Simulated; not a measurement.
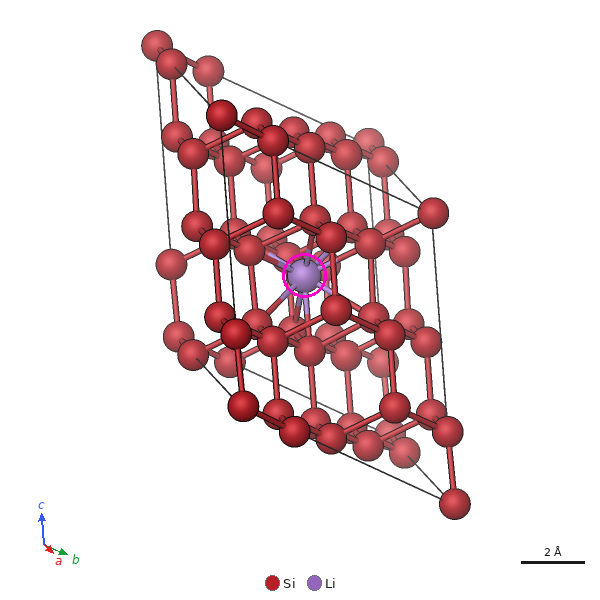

View slightly off an axis, drawn as a ball-and-stick model. The frame is the supercell; atoms at its boundary are shown with their periodic copies. The host is Si, in a cell of 32 sites, and the cell is neutral. A ring marks the defect's site.

How does this supercell depart from the perfect host?

An interstitial lithium atom. It is bonded to ten Si at about 2.4 to 2.7 Å.

Computational set-up: unnamed code, DFT LDA, scalar-relativistic, plane waves, PAW, a basis cut at 420 eV, a 3×3×3 k-point grid, Gaussian smearing of 0.02 eV, collinear spins.

Does the defective cell carry a moment?

No net moment in this solution; with an odd number of electrons that comes from partly filled bands.

The atoms were relaxed in the host's cell with DFT LDA, scalar-relativistic, plane waves, PAW.

The LDA relaxation behind this (33 atoms in its input) took 6.1 min of wall time on 4 threads of Intel Xeon at 2.5 GHz (Skylake/Cascade Lake), with a peak memory of 2.3 GiB. The machine was shared, so the time is rough. The program was a development build.
